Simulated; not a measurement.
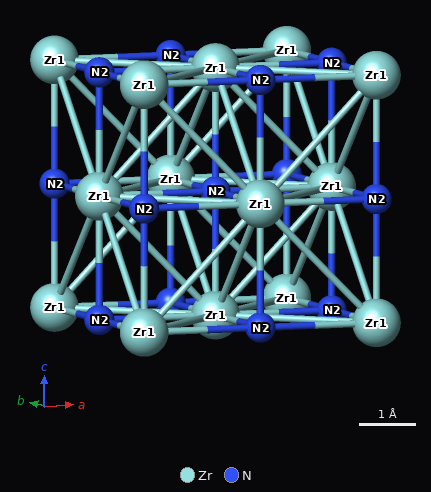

Fig. 1: The input geometry of run 1 (ball-and-stick view of the cell 4 times as large as that of the calculation, set on its symmetry axes, seen slightly off an axis; atoms are numbered from 1 in the order of the input). An atom can appear more than once, as a periodic image.

## Two runs on ZrN

System: ZrN (Fm-3m, 2 atoms in the cell).
Method of run 1: DFT PBE, scalar-relativistic, plane waves, PAW, PAW set soft_1, spin-polarised.

The structure derives from an entry of the Crystallography Open Database. Text and figures count atoms from 1; the logs count them from 0 in places.

**The input, run 1**
```yaml
crystal:
  lattice:
    - [0.0, 2.2506171147, 2.2506171147]
    - [2.2506171147, 0.0, 2.2506171147]
    - [2.2506171147, 2.2506171147, 0.0]
  atoms:
    - { symbol: Zr, position: [0.0, 0.0, 0.0], spin: 1.0 }
    - { symbol: "N", position: [0.5, 0.5, 0.5] }
basis:
  ecutwfc: 520.0
kpoints:
  mp_grid: { grid: [18, 18, 18] }
hamiltonian:
  xc: pbe
  pseudopotentials: { kind: paw, paw: { folder: soft_1 } }
scf:
  occupations: { method: gaussian, width: 0.15 }
  lower_state_search: "off"
output:
  forces: true
  stress: true
  eigenvalues: true
  populations: true
magnetization:
  spin_polarized: true
  initial_magnetization: 1.0
  spin_locking: { lock_magnetization: hard }
```

Launched with:
```bash
dft run input.yaml --threads 2 --pin off --max-ram 4096MiB --backend cpu --events-out ev --progress --plain --runs-dir out
```

Hardware: 2 threads of Arm Neoverse N1, 98 GiB of memory available, shared host.

**Output, shortened to warnings, some set-up lines, iterations and results (run 1)**
```
Warning: output.stress: scf.convergence.dr2_threshold = 1e-7 eV (the SCF's general default) is looser than the 2e-10 eV advised for a printed stress (1e-10 eV for each atom of the cell: 2). What an SCF threshold leaves in a stress goes as its square root, and in the free energy as the threshold itself, and one threshold admits the most on a small cell: of the crystals measured, under no hybrid …
Basis set: ecut = 520 eV, 609 PW (Γ), exchange–correlation on 48×48×48 points (8 copies of the dense FFT grid, shifted against one another)
Symmetry: 48 space group operations
k-points: 195 of 5832
Initial density: superposition of atomic densities (chi_scale 0.1, normalization cell, long waves kept (reshape's long-wave potential 0.00 eV rms))
[...]
SCF iter   1: F=—  HF=-4570.525401 eV  |F-HF|=—  |Δ(HF+E_count)|=         —  Δρ=3.81e-2 (↑3.81e-2 ↓3.69e-2)  dr2=6.99e-1  dr2_m=1.62e-1  M=1.000 μB ∫|m|=1.000 μB  β_m=0.30  …
SCF iter   2: F=—  HF=-4570.481345 eV  |F-HF|=—  |Δ(HF+E_count)|=   4.41e-2  Δρ=2.70e-2 (↑2.38e-2 ↓2.70e-2)  dr2=2.04e-1  dr2_m=8.56e-2  M=1.000 μB ∫|m|=1.000 μB  β_m=0.52  …
SCF iter   3: F=—  HF=-4570.527547 eV  |F-HF|=—  |Δ(HF+E_count)|=   4.62e-2  Δρ=9.09e-3 (↑9.09e-3 ↓8.08e-3)  dr2=4.43e-2  dr2_m=7.39e-3  M=1.000 μB ∫|m|=1.000 μB  β_m=0.53  …
SCF iter   4: F=—  HF=-4570.526442 eV  |F-HF|=—  |Δ(HF+E_count)|=   1.10e-3  Δρ=1.27e-3 (↑1.00e-3 ↓1.27e-3)  dr2=5.56e-4  dr2_m=3.59e-5  M=1.000 μB ∫|m|=1.000 μB  β_m=0.63  …
SCF iter   5: F=—  HF=-4570.526659 eV  |F-HF|=—  |Δ(HF+E_count)|=   2.17e-4  Δρ=2.37e-4 (↑1.41e-4 ↓2.37e-4)  dr2=7.13e-6  dr2_m=3.61e-6  M=1.000 μB ∫|m|=1.000 μB  β_m=0.67  …
SCF iter   6: F=—  HF=-4570.526679 eV  |F-HF|=—  |Δ(HF+E_count)|=   1.95e-5  Δρ=4.72e-5 (↑4.72e-5 ↓3.89e-5)  dr2=1.03e-7  dr2_m=2.93e-7  M=1.000 μB ∫|m|=1.000 μB  β_m=0.83  …
SCF iter   7: F=-4570.526680 eV  HF=-4570.526680 eV  |F-HF|=1.20e-8  |Δ(HF+E_count)|=   1.11e-6  Δρ=8.16e-6 (↑4.66e-6 ↓8.16e-6)  dr2=6.95e-9  dr2_m=7.41e-9  M=1.000 μB …
SCF iter   8: F=-4570.526680 eV  HF=-4570.526680 eV  |F-HF|=6.98e-10  |Δ(HF+E_count)|=   2.05e-8  Δρ=2.39e-6 (↑1.47e-6 ↓2.39e-6)  dr2=2.37e-10  dr2_m=7.57e-10  M=1.000 μB …
SCF iter   9: F=-4570.526680 eV  HF=-4570.526680 eV  |F-HF|=1.00e-11  |Δ(HF+E_count)|=   1.20e-9  Δρ=3.33e-7 (↑3.33e-7 ↓2.36e-7)  dr2=3.41e-12  dr2_m=1.57e-11  M=1.000 μB …
SCF 1 converged in 9 iterations: F = -4570.526680 eV  dr2 = 3.41e-12
SCF converged after 9 iterations
Stability checked in part: among states of this total moment the steps that led to this state did not find it unstable. No probe was made; neither looks for a lower state of another moment (fixed_total_moment; see scf.lower_state_search)
Magnetization: 1.0000 μB (9.0000 up, 8.0000 down)
Absolute magnetization: 1.0003 μB (∫|ρ↑−ρ↓|, with the PAW one-centre terms)
Spin contamination: 0.0014 ħ² per cell (⟨S²⟩ above its minimum at these occupations)
Per-site moments (μB) at R_I (Å): [(0.3363371117218039, 0.92837955981375), (0.16148977038069595, 0.92837955981375)]
Free energy (F): -4570.526680 eV
Harris-Foulkes:  -4570.526680 eV  (|F-HF|=1.00e-11)
Internal energy: -4570.521380 eV  (E = F + TS)
E sigma→0 (E₀):  -4570.524030 eV
Entropy (-TS):   -0.005300 eV (-2.650 meV/atom)
Fermi energy:    17.883065 (↑ 19.817343, ↓ 15.948787) eV
--- Per-component energies (eV) ---
  E_band       = -7.323963
  E_kinetic    = 453.136980
  E_local      = -557.123317  (includes V_loc(G=0)·N_el)
  E_nonlocal   = 109.182891
  E_hartree    = 182.661517
  E_xc         = -217.780685
  E_vxc        = -263.073236  (∫ρ·V_xc dr)
  E_paw        = -3092.056276  (= ΣΔE_a)
  E_vpaw       = -114.770272  (= ΣTr[D̂ρ^β])
  E_aug_tail   = -0.000041  (compensation charges beyond the density's cutoff)
  E_ewald      = -1448.542449
  E_smearing   = -0.005300  (= −TS)
  E_closure    = -0.000000  (closes the sum)
  Σ components = -4570.526680   (vs F -4570.526680, Δ=0.00e0)
--- Forces (eV/Å), atoms counted from 1 ---
  atom   1  Zr    -0.00000000     0.00000000     0.00000000
  atom   2  N      0.00000000    -0.00000000    -0.00000000
  max |Σ_I F_I| component: 1.39e-29 eV/Å
--- Stress (GPa, compression-positive) ---
       24.500017      -0.000000       0.000000
        0.000000      24.500017      -0.000000
        0.000000       0.000000      24.500017
  P = ⅓ Tr σ = 24.5000 GPa (245.000 kbar)
--- Löwdin populations: 2 sites ---
  site symbol       q [e]    m [muB]
     0     Zr     11.2464     0.8110
     1      N      5.6887     0.1644
  spilling = 0.003817 (of n_electrons = 17.000000)
```

For run 2 the input was changed thus:
```diff
-    - [0.0, 2.2506171147, 2.2506171147]
-    - [2.2506171147, 0.0, 2.2506171147]
-    - [2.2506171147, 2.2506171147, 0.0]
+    - [0.0, 2.3202372924, 2.3202372924]
+    - [2.3202372924, 0.0, 2.3202372924]
+    - [2.3202372924, 2.3202372924, 0.0]
-    - { symbol: Zr, position: [0.0, 0.0, 0.0], spin: 1.0 }
+    - { symbol: Zr, position: [0.0, 0.0, 0.0], spin: 0.7 }
-  initial_magnetization: 1.0
+  initial_magnetization: 0.7
```

Predict how the results change.

The total moment is fixed by the input in run 1 and run 2, so the state need not be the lowest. With the same functional and potentials, run 2 lies 256.6 meV per atom lower. The net moment of the cell goes from 1.00 to 0.70 μB. The pressure goes from 24.50 to −4.00 GPa. The volume per atom goes from 11.40 to 12.49 Å³. The number of SCF iterations is the same. The plane waves at Γ go from 609 to 645.

**Output, shortened to warnings, some set-up lines, iterations and results (run 2)**
```
Warning: output.stress: scf.convergence.dr2_threshold = 1e-7 eV (the SCF's general default) is looser than the 2e-10 eV advised for a printed stress (1e-10 eV for each atom of the cell: 2). What an SCF threshold leaves in a stress goes as its square root, and in the free energy as the threshold itself, and one threshold admits the most on a small cell: of the crystals measured, under no hybrid …
Basis set: ecut = 520 eV, 645 PW (Γ), exchange–correlation on 50×50×50 points (8 copies of the dense FFT grid, shifted against one another)
Symmetry: 48 space group operations
k-points: 195 of 5832
Initial density: superposition of atomic densities (chi_scale 0.1, normalization cell, long waves kept (reshape's long-wave potential 0.00 eV rms))
[...]
SCF iter   1: F=—  HF=-4571.052973 eV  |F-HF|=—  |Δ(HF+E_count)|=         —  Δρ=2.75e-2 (↑2.75e-2 ↓2.74e-2)  dr2=5.15e-1  dr2_m=7.60e-2  M=0.700 μB ∫|m|=0.700 μB  β_m=0.30  …
SCF iter   2: F=—  HF=-4571.018523 eV  |F-HF|=—  |Δ(HF+E_count)|=   3.45e-2  Δρ=2.06e-2 (↑1.76e-2 ↓2.06e-2)  dr2=1.67e-1  dr2_m=3.98e-2  M=0.700 μB ∫|m|=0.700 μB  β_m=0.52  …
SCF iter   3: F=—  HF=-4571.043018 eV  |F-HF|=—  |Δ(HF+E_count)|=   2.45e-2  Δρ=6.91e-3 (↑6.91e-3 ↓6.52e-3)  dr2=4.14e-2  dr2_m=3.25e-3  M=0.700 μB ∫|m|=0.700 μB  β_m=0.53  …
SCF iter   4: F=—  HF=-4571.039673 eV  |F-HF|=—  |Δ(HF+E_count)|=   3.34e-3  Δρ=1.06e-3 (↑1.06e-3 ↓9.28e-4)  dr2=4.78e-4  dr2_m=4.60e-5  M=0.700 μB ∫|m|=0.700 μB  β_m=0.65  …
SCF iter   5: F=—  HF=-4571.039885 eV  |F-HF|=—  |Δ(HF+E_count)|=   2.11e-4  Δρ=1.85e-4 (↑1.25e-4 ↓1.85e-4)  dr2=8.73e-6  dr2_m=2.08e-6  M=0.700 μB ∫|m|=0.700 μB  β_m=0.65  …
SCF iter   6: F=—  HF=-4571.039894 eV  |F-HF|=—  |Δ(HF+E_count)|=   9.57e-6  Δρ=4.76e-5 (↑4.26e-5 ↓4.76e-5)  dr2=2.50e-7  dr2_m=3.22e-7  M=0.700 μB ∫|m|=0.700 μB  β_m=0.80  …
SCF iter   7: F=-4571.039895 eV  HF=-4571.039895 eV  |F-HF|=3.56e-8  |Δ(HF+E_count)|=   8.92e-7  Δρ=1.33e-5 (↑1.33e-5 ↓1.07e-5)  dr2=3.14e-9  dr2_m=3.26e-8  M=0.700 μB …
SCF iter   8: F=-4571.039895 eV  HF=-4571.039895 eV  |F-HF|=1.13e-9  |Δ(HF+E_count)|=   5.38e-8  Δρ=2.84e-6 (↑2.75e-6 ↓2.84e-6)  dr2=9.70e-11  dr2_m=1.70e-9  M=0.700 μB …
SCF iter   9: F=-4571.039895 eV  HF=-4571.039895 eV  |F-HF|=1.64e-11  |Δ(HF+E_count)|=   1.70e-9  Δρ=2.08e-7 (↑2.08e-7 ↓1.79e-7)  dr2=3.34e-12  dr2_m=7.36e-12  M=0.700 μB …
SCF 1 converged in 9 iterations: F = -4571.039895 eV  dr2 = 3.34e-12
SCF converged after 9 iterations
Stability checked in part: among states of this total moment the steps that led to this state did not find it unstable. No probe was made; neither looks for a lower state of another moment (fixed_total_moment; see scf.lower_state_search)
Magnetization: 0.7000 μB (8.8500 up, 8.1500 down)
Absolute magnetization: 0.7002 μB (∫|ρ↑−ρ↓|, with the PAW one-centre terms)
Spin contamination: 0.0010 ħ² per cell (⟨S²⟩ above its minimum at these occupations)
Per-site moments (μB) at R_I (Å): [(0.26163074288516486, 0.957097883115), (0.09283874210728264, 0.957097883115)]
Free energy (F): -4571.039895 eV
Harris-Foulkes:  -4571.039895 eV  (|F-HF|=1.64e-11)
Internal energy: -4571.033370 eV  (E = F + TS)
E sigma→0 (E₀):  -4571.036633 eV
Entropy (-TS):   -0.006525 eV (-3.263 meV/atom)
Fermi energy:    16.775056 (↑ 17.658862, ↓ 15.891251) eV
--- Per-component energies (eV) ---
  E_band       = -37.022311
  E_kinetic    = 445.931590
  E_local      = -609.213503  (includes V_loc(G=0)·N_el)
  E_nonlocal   = 108.338619
  E_hartree    = 196.085203
  E_xc         = -215.792423
  E_vxc        = -260.394051  (∫ρ·V_xc dr)
  E_paw        = -3091.304799  (= ΣΔE_a)
  E_vpaw       = -113.855341  (= ΣTr[D̂ρ^β])
  E_aug_tail   = -0.000033  (compensation charges beyond the density's cutoff)
  E_ewald      = -1405.078023
  E_smearing   = -0.006525  (= −TS)
  E_closure    = 0.000000  (closes the sum)
  Σ components = -4571.039895   (vs F -4571.039895, Δ=0.00e0)
--- Forces (eV/Å), atoms counted from 1 ---
  atom   1  Zr    -0.00000000     0.00000000    -0.00000000
  atom   2  N      0.00000000    -0.00000000    -0.00000000
  max |Σ_I F_I| component: 1.37e-29 eV/Å
--- Stress (GPa, compression-positive) ---
       -4.001794       0.000000       0.000000
       -0.000000      -4.001794       0.000000
        0.000000      -0.000000      -4.001794
  P = ⅓ Tr σ = -4.0018 GPa (-40.018 kbar)
--- Löwdin populations: 2 sites ---
  site symbol       q [e]    m [muB]
     0     Zr     11.1945     0.5935
     1      N      5.7398     0.0911
  spilling = 0.003861 (of n_electrons = 17.000000)
```

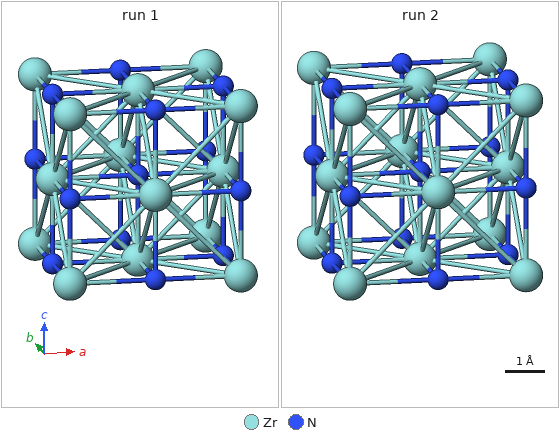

Fig. 2: The two input geometries at one scale (ball-and-stick view of the cell 4 times as large as that of the calculation, set on its symmetry axes, seen slightly off an axis). No atom moves by more than 0.005 Å relative to the cell. The drawn cell changes as follows: a = b = c 4.501 → 4.640 Å (+3.1 %); the volume changes by +9.6 %. Among the contacts that change: Zr–Zr 3.183 → 3.281 Å, N–Zr 2.251 → 2.320 Å.

**The two runs side by side**

```csv
quantity,run 1,run 2
outcome,converged,converged
free energy per atom (eV),−2285.2633,−2285.5199
"energy per atom, smearing taken to zero (eV)",−2285.2620,−2285.5183
gap on the mesh (eV),0.00,0.00
net moment of the cell (μB),1.00,0.70
absolute moment of the cell (μB),1.00,0.70
pressure (GPa),24.50,−4.00
volume per atom (Å³),11.40,12.49
largest force (eV/Å),0.000,0.000
SCF iterations,9,9
irreducible k-points,195,195
plane waves at Γ,609,645
wall time (shared host),13 s,12 s
```

For both runs: Warnings: the SCF threshold is looser than advised for the printed stress. For run 1: The cell is under a pressure of 25 GPa at this level, so it is not at its equilibrium volume.
